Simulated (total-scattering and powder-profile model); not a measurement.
# Pair distribution function of Ba₂FeMoO₆

Ba₂FeMoO₆ in the cubic space group Fm3̄m, a = 8.069 Å. Total scattering of X-rays by this structure would give the G(r) below, computed and cut at Q = 22 Å⁻¹.

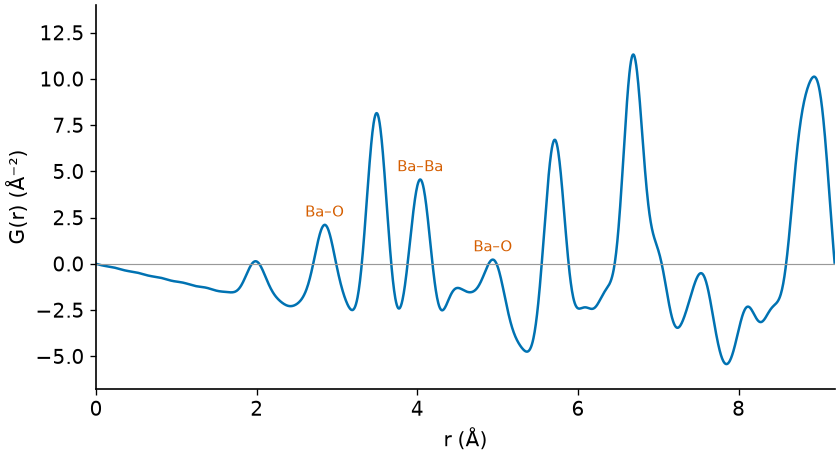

The first peak, at 1.99 Å, comes from Mo–O pairs: in the structure Mo has six O neighbours at 1.96 Å. Fe–O pairs at 2.07 Å lie under the same peak or beside it. Next come O–O pairs at 2.78 Å and Ba–O pairs at 2.85 Å. With X-rays a pair counts by the product of its electrons: Ba–Ba weighs 49 times as much as O–O. Below the first distance there are no pairs, so G(r) falls along −4πρ₀r, here with ρ₀ = 0.076 atoms/Å³; the ripples on that line and between the peaks come from the cut at Q = 22 Å⁻¹.

| pair | distance (Å) | neighbours per first atom |
| --- | --- | --- |
| Mo–O | 1.96 | 6 |
| Fe–O | 2.07 | 6 |
| O–O | 2.78 | 4 |
| Ba–O | 2.85 | 12 |
| O–O | 2.93 | 4 |
| Ba–Fe | 3.49 | 4 |
| Ba–Mo | 3.49 | 4 |
